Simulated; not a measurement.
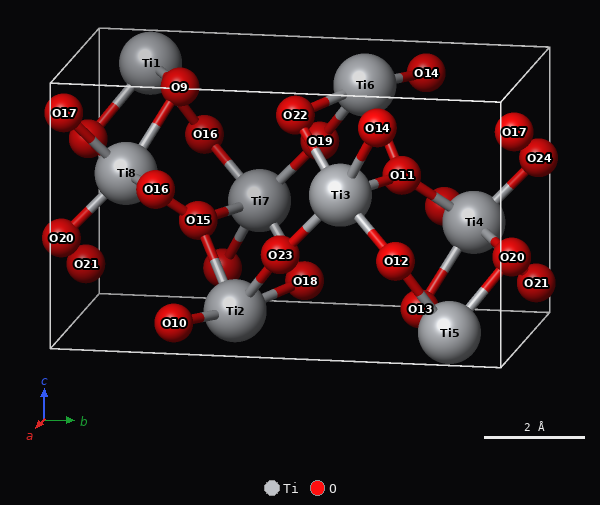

Figure 1. The structure as given in the input (ball-and-stick view of the cell of the calculation, seen slightly off an axis; atoms are numbered from 1 in the order of the input).

# Run report: TiO$_{2}$, geometry relaxation (part 1 of 3)

- system: TiO$_{2}$ (Pbca, 24 atoms in the cell)
- method: DFT, PBE, plane-wave PAW, default files, scalar-relativistic, frozen cores, no spin polarisation

Its volume is 1.02 times that of the source entry. It belongs to a series of runs on one base structure; here: volume scaled by 1.02, ions relaxed. Figures and captions count atoms from 1; the log counts them from 0 in places.

The input
```yaml
crystal:
  lattice:
    - [5.1790738407, 0.0, 0.0]
    - [0.0, 9.2458295873, 0.0]
    - [0.0, 0.0, 5.483073899]
  atoms:
    - { symbol: Ti, position: [0.1386016114, 0.1289863995, 0.9055767491] }
    - { symbol: Ti, position: [0.6386016114, 0.3710136005, 0.0944232509] }
    - { symbol: Ti, position: [0.8613983886, 0.6289863995, 0.5944232509] }
    - { symbol: Ti, position: [0.3613983886, 0.8710136005, 0.4055767491] }
    - { symbol: Ti, position: [0.8613983886, 0.8710136005, 0.0944232509] }
    - { symbol: Ti, position: [0.3613983886, 0.6289863995, 0.9055767491] }
    - { symbol: Ti, position: [0.1386016114, 0.3710136005, 0.4055767491] }
    - { symbol: Ti, position: [0.6386016114, 0.1289863995, 0.5944232509] }
    - { symbol: O, position: [0.4646122033, 0.2298869778, 0.8912570825] }
    - { symbol: O, position: [0.9646122033, 0.2701130222, 0.1087429175] }
    - { symbol: O, position: [0.5353877967, 0.7298869778, 0.6087429175] }
    - { symbol: O, position: [0.0353877967, 0.7701130222, 0.3912570825] }
    - { symbol: O, position: [0.5353877967, 0.7701130222, 0.1087429175] }
    - { symbol: O, position: [0.0353877967, 0.7298869778, 0.8912570825] }
    - { symbol: O, position: [0.4646122033, 0.2701130222, 0.3912570825] }
    - { symbol: O, position: [0.9646122033, 0.2298869778, 0.6087429175] }
    - { symbol: O, position: [0.8160539177, 0.0097705752, 0.8506325943] }
    - { symbol: O, position: [0.3160539177, 0.4902294248, 0.1493674057] }
    - { symbol: O, position: [0.1839460823, 0.5097705752, 0.6493674057] }
    - { symbol: O, position: [0.6839460823, 0.9902294248, 0.3506325943] }
    - { symbol: O, position: [0.1839460823, 0.9902294248, 0.1493674057] }
    - { symbol: O, position: [0.6839460823, 0.5097705752, 0.8506325943] }
    - { symbol: O, position: [0.8160539177, 0.4902294248, 0.3506325943] }
    - { symbol: O, position: [0.3160539177, 0.0097705752, 0.6493674057] }
kpoints:
  mp_grid: { grid: [5, 3, 5] }
scf:
  occupations: { method: fermi_dirac, width: 0.02 }
hamiltonian:
  xc: pbe
  pseudopotentials: { kind: paw, frozen_core: stored }
output:
  forces: true
  stress: true
  populations: true
  efg: { quadrupole_moments_barn: { Ti: 0.247, O: -0.02558 } }
  write_density: true
  write_potential: true
  elf: true
  volumetric_format: npy
relax:
  f_tol: 0.02
  max_steps: 60
```

Launch command:
```bash
dft run input.yaml --threads 4 --pin off --max-ram 8192MiB --backend cpu --events-out ev --progress --plain --runs-dir out
```

The program's output
```
Warning: output.stress: scf.convergence.dr2_threshold = 1e-7 eV (the SCF's general default) is looser than the 2.4e-9 eV advised for a printed stress (1e-10 eV for each atom of the cell: 24). What an SCF threshold leaves in a stress goes as its square root, and in the free energy as the threshold itself, and one threshold admits the most on a small cell: of the crystals measured, under no hybrid functional and no lock of the moments, on runs that ended without the residual-converged pass, on stresses that held no estimate of that error, the worst erred by over 100 MPa in a component at 1e-7 eV an atom and by under 5 at 1e-10. Every solve of this run answers to scf.convergence.dr2_threshold, and the tensor of one is reported: a single SCF on the reported geometry and on this run's grids (its basis.xc_grid and basis.ecutrho_ratio typed), with scf.convergence.dr2_threshold at 2.4e-9 eV or tighter, prints it and tightens no other solve. Else set scf.convergence.dr2_threshold to 2.4e-9 eV or tighter. The threshold is an SCF's pass mark: one that does not reach it within its budget of iterations ends unconverged, or closes short of it on a stop that the run arms, and scf.convergence.dr2_threshold's page says what that costs each kind of run
Engine: dft, x86_64-unknown-linux-gnu
Pseudopotentials: kind: paw
Pseudopotential: Ti, paw, valence charge 12, recommended cutoff 420 eV (normal), Ti.paw
Pseudopotential: O, paw, valence charge 6, recommended cutoff 420 eV (normal), O.paw
Functional definition: PBE
  parameter kappa = 0.804
  parameter beta = 0.06672455060314922
  exchange = pbe_x(kappa = kappa, mu = beta*pi^2/3)
  correlation = pbe_c(beta = beta)
Crystal: 24 atoms, lattice volume = 262.556 Å³
Basis set: ecut = 420 eV, 5137 PW (Γ), exchange–correlation on 72×128×80 points (8 copies of the dense FFT grid, shifted against one another)
Bands: 120, of which v1, the nominal top of the filled ones, is band 96 counted from 1 (95 counted from 0)
Symmetry: 8 space group operations
Space group: Pbca (ITA 61), of the structure as read, at distance tolerance 6.4e-5 Å
k-points: 18 of 75
Non-local potential: Ti, projectors of the file, l = 0: 3, l = 1: 2, l = 2: 3, l = 3: 1
Non-local potential: O, projectors of the file, l = 0: 2, l = 1: 2, l = 2: 1
PAW form: soft (Blöchl's): semilocal exchange-correlation on the pseudo side does not see the compensation charge
PAW one-centre angular grid: Ti, 590 points (default); XC on 64 Gauss nodes
PAW one-centre angular grid: O, 110 points (default); XC on 64 Gauss nodes
Initial density: superposition of atomic densities (neutral atoms: chi_scale 0, normalization atom), corrected by the library's trained network
Initial wavefunctions: pseudopotential atomic-orbital guess
Functional: x = pbe(κ = 0.804, μ = 0.2195149727645171), c = pbe(β = 0.06672455060314922)
SCF iter   1: F=—  HF=-29109.629167 eV  |F-HF|=—  |Δ(HF+E_count)|=         —  Δρ=3.59e-3  dr2=1.29e-2  ethr=1.77e-3  ⟨swp⟩=5.0  Hψ=7934  notcnv=0  defer=41
preconditioner: auto → Resta (q_TF=auto, 2.590 Å⁻¹)  ε∞=8.5  [insulator: Δε(μ)=2.309 eV  Ē_g=9.466 eV  σ=0.020 eV  W_gap=1.00  n_scr=66 (ndim 8)  ℏωp=25.9 eV  f_vac=0.043  D(μ)=0.00/eV (n_scr^D=0)  ε∞_Penn≈8.5]
SCF iter   2: F=—  HF=-29109.632354 eV  |F-HF|=—  |Δ(HF+E_count)|=   3.19e-3  Δρ=1.91e-3  dr2=3.47e-3  ethr=6.70e-6  ⟨swp⟩=2.5  Hψ=3814  notcnv=0  defer=271
SCF iter   3: F=—  HF=-29109.634157 eV  |F-HF|=—  |Δ(HF+E_count)|=   1.80e-3  Δρ=9.72e-4  dr2=1.31e-3  ethr=1.81e-6  ⟨swp⟩=2.1  Hψ=2975  notcnv=0  defer=271
SCF iter   4: F=—  HF=-29109.634628 eV  |F-HF|=—  |Δ(HF+E_count)|=   4.70e-4  Δρ=1.81e-4  dr2=8.16e-5  ethr=6.84e-7  ⟨swp⟩=2.0  Hψ=2744  notcnv=0  defer=271
SCF iter   5: F=—  HF=-29109.634648 eV  |F-HF|=—  |Δ(HF+E_count)|=   2.04e-5  Δρ=1.02e-4  dr2=2.19e-5  ethr=4.25e-8  ⟨swp⟩=2.0  Hψ=3005  notcnv=0  defer=271
SCF iter   6: F=-29109.634658 eV  HF=-29109.634656 eV  |F-HF|=1.41e-6  |Δ(HF+E_count)|=   8.47e-6  Δρ=4.36e-5  dr2=4.40e-6  ethr=5.21e-9  ⟨swp⟩=9.0  Hψ=14470  notcnv=0
SCF 1 converged in 6 iterations: F = -29109.634658 eV  dr2 = 4.40e-6
  greatest PAW one-centre occupation: 0.999 electrons in one spin orbital (limit 2), on the Ti atom at site 6 (counted from 0), in its partial waves of l = 0
relax step   1: F+E_penalty+E_count = -29109.63465778 eV  Δ(F+E_penalty+E_count) = +0.000e0 eV  max|allowed force component| = 8.872e-2 eV/Å  Δτ_max = 0.0000 Å  (6 SCF iters, dr2 threshold 1.00e-5 eV, accepted)
Initial density: handed on by an earlier stage of this run
Initial wavefunctions: those handed on with the density
iter 1 solved again at ethr=1.66e-7 eV; its pass at ethr=3.10e-3 eV (dr2=3.19e-4 eV) is discarded
SCF iter   1: F=—  HF=-29109.637663 eV  |F-HF|=—  |Δ(HF+E_count)|=         —  Δρ=5.34e-4  dr2=3.34e-4  ethr=1.66e-7  ⟨swp⟩=2.0  Hψ=5981  notcnv=0  defer=281
preconditioner: auto → Resta (q_TF=auto, 2.590 Å⁻¹)  ε∞=8.5  [insulator: Δε(μ)=2.334 eV  Ē_g=9.482 eV  σ=0.020 eV  W_gap=1.00  n_scr=66 (ndim 8)  ℏωp=25.9 eV  f_vac=0.045  D(μ)=0.00/eV (n_scr^D=0)  ε∞_Penn≈8.5]
SCF iter   2: F=—  HF=-29109.637870 eV  |F-HF|=—  |Δ(HF+E_count)|=   2.07e-4  Δρ=2.93e-4  dr2=1.25e-4  ethr=1.66e-7  ⟨swp⟩=2.0  Hψ=3025  notcnv=0  defer=281
SCF iter   3: F=—  HF=-29109.637877 eV  |F-HF|=—  |Δ(HF+E_count)|=   6.98e-6  Δρ=1.72e-4  dr2=6.79e-5  ethr=6.50e-8  ⟨swp⟩=2.0  Hψ=2812  notcnv=0  defer=281
SCF iter   4: F=—  HF=-29109.637866 eV  |F-HF|=—  |Δ(HF+E_count)|=   1.11e-5  Δρ=3.65e-5  dr2=3.40e-6  ethr=3.54e-8  ⟨swp⟩=2.0  Hψ=2898  notcnv=0  defer=281
SCF iter   5: F=—  HF=-29109.637867 eV  |F-HF|=—  |Δ(HF+E_count)|=   5.37e-7  Δρ=2.57e-5  dr2=1.77e-6  ethr=1.77e-9  ⟨swp⟩=2.1  Hψ=3013  notcnv=0  defer=281
SCF iter   6: F=-29109.637867 eV  HF=-29109.637867 eV  |F-HF|=6.65e-8  |Δ(HF+E_count)|=   9.49e-8  Δρ=6.86e-6  dr2=1.37e-7  ethr=2.56e-10  ⟨swp⟩=6.8  Hψ=13108  notcnv=0
SCF 2 converged in 6 iterations: F = -29109.637867 eV  dr2 = 1.37e-7
  greatest PAW one-centre occupation: 0.999 electrons in one spin orbital (limit 2), on the Ti atom at site 7 (counted from 0), in its partial waves of l = 0
relax step   2: F+E_penalty+E_count = -29109.63786685 eV  Δ(F+E_penalty+E_count) = -3.209e-3 eV  max|allowed force component| = 3.900e-2 eV/Å  Δτ_max = 0.0055 Å  (6 SCF iters, dr2 threshold 4.92e-7 eV, accepted)
SCF iter   1: F=—  HF=-29109.639058 eV  |F-HF|=—  |Δ(HF+E_count)|=         —  Δρ=5.37e-4  dr2=5.82e-4  ethr=9.04e-7  ⟨swp⟩=2.0  Hψ=4363  notcnv=0  defer=281
preconditioner: auto → Resta (q_TF=auto, 2.590 Å⁻¹)  ε∞=8.5  [insulator: Δε(μ)=2.347 eV  Ē_g=9.488 eV  σ=0.020 eV  W_gap=1.00  n_scr=66 (ndim 8)  ℏωp=25.9 eV  f_vac=0.045  D(μ)=0.00/eV (n_scr^D=0)  ε∞_Penn≈8.5]
SCF iter   2: F=—  HF=-29109.638940 eV  |F-HF|=—  |Δ(HF+E_count)|=   1.18e-4  Δρ=2.78e-4  dr2=1.69e-4  ethr=3.03e-7  ⟨swp⟩=2.0  Hψ=3552  notcnv=0  defer=281
SCF iter   3: F=—  HF=-29109.638919 eV  |F-HF|=—  |Δ(HF+E_count)|=   2.10e-5  Δρ=1.60e-4  dr2=5.89e-5  ethr=8.80e-8  ⟨swp⟩=2.0  Hψ=2784  notcnv=0  defer=281
SCF iter   4: F=—  HF=-29109.639321 eV  |F-HF|=—  |Δ(HF+E_count)|=   4.02e-4  Δρ=3.82e-5  dr2=3.08e-6  ethr=3.07e-8  ⟨swp⟩=2.0  Hψ=2758  notcnv=0  defer=281
SCF iter   5: F=—  HF=-29109.639321 eV  |F-HF|=—  |Δ(HF+E_count)|=   5.96e-7  Δρ=3.06e-5  dr2=2.45e-6  ethr=1.61e-9  ⟨swp⟩=2.0  Hψ=3030  notcnv=0  defer=281
SCF iter   6: F=-29109.639321 eV  HF=-29109.639321 eV  |F-HF|=5.12e-8  |Δ(HF+E_count)|=   2.23e-7  Δρ=5.82e-6  dr2=8.57e-8  ethr=5.21e-11  ⟨swp⟩=6.4  Hψ=13047  notcnv=0
SCF 3 converged in 6 iterations: F = -29109.639321 eV  dr2 = 8.57e-8
relax step   3: F+E_penalty+E_count = -29109.63932101 eV  Δ(F+E_penalty+E_count) = -1.454e-3 eV  max|allowed force component| = 2.869e-2 eV/Å  Δτ_max = 0.0037 Å  (6 SCF iters, accepted)
SCF iter   1: F=—  HF=-29109.639326 eV  |F-HF|=—  |Δ(HF+E_count)|=         —  Δρ=2.83e-4  dr2=1.58e-4  ethr=7.09e-7  ⟨swp⟩=2.0  Hψ=3890  notcnv=0  defer=279
preconditioner: auto → Resta (q_TF=auto, 2.590 Å⁻¹)  ε∞=8.5  [insulator: Δε(μ)=2.354 eV  Ē_g=9.491 eV  σ=0.020 eV  W_gap=1.00  n_scr=66 (ndim 8)  ℏωp=25.9 eV  f_vac=0.046  D(μ)=0.00/eV (n_scr^D=0)  ε∞_Penn≈8.5]
SCF iter   2: F=—  HF=-29109.639309 eV  |F-HF|=—  |Δ(HF+E_count)|=   1.69e-5  Δρ=1.56e-4  dr2=4.92e-5  ethr=8.22e-8  ⟨swp⟩=1.0  Hψ=2484  notcnv=0  defer=279
SCF iter   3: F=—  HF=-29109.639732 eV  |F-HF|=—  |Δ(HF+E_count)|=   4.23e-4  Δρ=9.19e-5  dr2=2.09e-5  ethr=2.56e-8  ⟨swp⟩=2.0  Hψ=2880  notcnv=0  defer=279
SCF iter   4: F=—  HF=-29109.639728 eV  |F-HF|=—  |Δ(HF+E_count)|=   3.89e-6  Δρ=2.13e-5  dr2=9.15e-7  ethr=1.09e-8  ⟨swp⟩=2.0  Hψ=2742  notcnv=0  defer=279
SCF iter   5: F=—  HF=-29109.639728 eV  |F-HF|=—  |Δ(HF+E_count)|=   1.14e-8  Δρ=1.14e-5  dr2=2.97e-7  ethr=4.76e-10  ⟨swp⟩=2.0  Hψ=3007  notcnv=0  defer=279
SCF iter   6: F=-29109.639728 eV  HF=-29109.639728 eV  |F-HF|=8.87e-9  |Δ(HF+E_count)|=   1.34e-9  Δρ=2.38e-6  dr2=1.08e-8  ethr=5.21e-11  ⟨swp⟩=8.0  Hψ=12172  notcnv=0
SCF 4 converged in 6 iterations: F = -29109.639728 eV  dr2 = 1.08e-8
relax step   4: F+E_penalty+E_count = -29109.63972843 eV  Δ(F+E_penalty+E_count) = -4.074e-4 eV  max|allowed force component| = 2.506e-2 eV/Å  Δτ_max = 0.0017 Å  (6 SCF iters, accepted)
SCF iter   1: F=—  HF=-29109.640806 eV  |F-HF|=—  |Δ(HF+E_count)|=         —  Δρ=1.15e-3  dr2=2.52e-3  ethr=8.46e-6  ⟨swp⟩=2.2  Hψ=4185  notcnv=0  defer=277
preconditioner: auto → Resta (q_TF=auto, 2.590 Å⁻¹)  ε∞=8.5  [insulator: Δε(μ)=2.380 eV  Ē_g=9.496 eV  σ=0.020 eV  W_gap=1.00  n_scr=66 (ndim 8)  ℏωp=25.9 eV  f_vac=0.046  D(μ)=0.00/eV (n_scr^D=0)  ε∞_Penn≈8.5]
SCF iter   2: F=—  HF=-29109.640215 eV  |F-HF|=—  |Δ(HF+E_count)|=   5.91e-4  Δρ=6.10e-4  dr2=7.55e-4  ethr=1.31e-6  ⟨swp⟩=1.1  Hψ=2532  notcnv=0  defer=277
SCF iter   3: F=—  HF=-29109.640067 eV  |F-HF|=—  |Δ(HF+E_count)|=   1.48e-4  Δρ=4.52e-4  dr2=5.23e-4  ethr=3.93e-7  ⟨swp⟩=2.0  Hψ=3031  notcnv=0  defer=277
SCF iter   4: F=—  HF=-29109.639972 eV  |F-HF|=—  |Δ(HF+E_count)|=   9.49e-5  Δρ=7.13e-5  dr2=9.85e-6  ethr=2.72e-7  ⟨swp⟩=2.0  Hψ=2744  notcnv=0  defer=277
SCF iter   5: F=—  HF=-29109.640453 eV  |F-HF|=—  |Δ(HF+E_count)|=   4.80e-4  Δρ=4.36e-5  dr2=4.48e-6  ethr=5.13e-9  ⟨swp⟩=2.0  Hψ=3014  notcnv=0  defer=277
SCF iter   6: F=—  HF=-29109.640452 eV  |F-HF|=—  |Δ(HF+E_count)|=   7.01e-7  Δρ=9.71e-6  dr2=2.35e-7  ethr=2.33e-9  ⟨swp⟩=2.0  Hψ=2760  notcnv=0  defer=277
SCF iter   7: F=-29109.640452 eV  HF=-29109.640452 eV  |F-HF|=1.50e-8  |Δ(HF+E_count)|=   8.84e-8  Δρ=2.90e-6  dr2=1.90e-8  ethr=5.21e-11  ⟨swp⟩=8.0  Hψ=12153  notcnv=0
SCF 5 converged in 7 iterations: F = -29109.640452 eV  dr2 = 1.90e-8
relax step   5: F+E_penalty+E_count = -29109.64045215 eV  Δ(F+E_penalty+E_count) = -7.237e-4 eV  max|allowed force component| = 7.432e-3 eV/Å  Δτ_max = 0.0074 Å  (7 SCF iters, accepted)
```

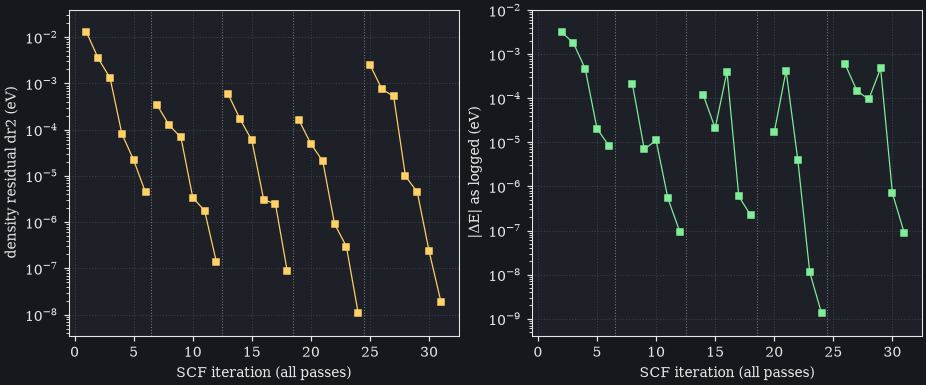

Figure 2. Convergence of the self-consistent field: density residual dr2 and size of the energy change against the SCF iteration. The dotted lines part the SCF passes of the relaxation: geometry steps, rejected trials and re-solves on a re-selected basis. The 5 passes take 6 to 7 iterations each, 31 in all.

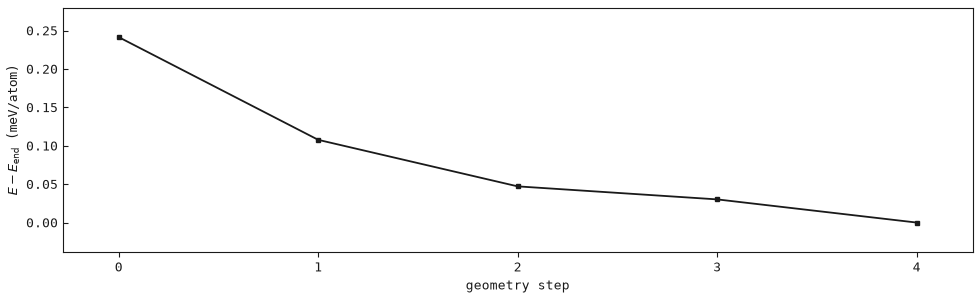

Figure 3. Progress of the relaxation, step by step (the first geometry is step 0 here and step 1 in the log). The largest moves, 0.009 Å, are those of 8 atoms (Ti1, Ti2, Ti3, Ti4 and others). By element the largest moves are Ti 0.009 Å, O 0.008 Å. The cell stays as it was. Among the contacts that change: Ti1–O24 2.008 → 2.020 Å, Ti1–O16 2.081 → 2.091 Å, Ti1–O21 1.868 → 1.860 Å, Ti1–O17 2.024 → 2.016 Å. The space group stays Pbca (No. 61). Over 4 geometry steps the energy falls by 0.2 meV per atom. The largest force component goes from 0.089 to 0.0074 eV/Å. (Atoms are counted from 1 in the order of the input.)

```
NSCF: frozen V_eff on 18 k-points
the band table was solved once a step of the walk had ended and its energy, with any forces and stress, was formed, with the checks that follow a solve (9348 applications of the Hamiltonian). They found nothing against the state; the energy, forces and stress were not computed again (output.eigenvalues in the input reference)
SCF converged after 7 iterations
Free energy (F): -29109.640452 eV
Harris-Foulkes:  -29109.640452 eV  (|F-HF|=1.50e-8)
Internal energy: -29109.640452 eV  (E = F + TS)
E sigma→0 (E₀):  -29109.640452 eV
Fermi energy:    9.182492 eV
--- Per-component energies (eV) ---
  E_band       = -1704.568436
  E_kinetic    = 4979.961036
  E_local      = -13132.329486  (includes V_loc(G=0)·N_el)
  E_nonlocal   = 786.735580
  E_hartree    = 5028.327083
  E_xc         = -1968.653204
  E_vxc        = -2492.953494  (∫ρ·V_xc dr)
  E_paw        = -10887.506752  (= ΣΔE_a)
  E_vpaw       = -1902.677569  (= ΣTr[D̂ρ^β])
  E_aug_tail   = 0.040277  (compensation charges beyond the density's cutoff)
  E_ewald      = -13916.214987
  E_smearing   = -0.000000  (= −TS)
  E_closure    = 0.000000  (closes the sum)
  Σ components = -29109.640452   (vs F -29109.640452, Δ=0.00e0)
```

Cost: the run behind this (24 atoms in its input) took 35 s on 4 threads of Intel Xeon Platinum 8488C (Sapphire Rapids), with a peak memory of 1.3 GiB. The host was shared with other jobs. The program was a development build.
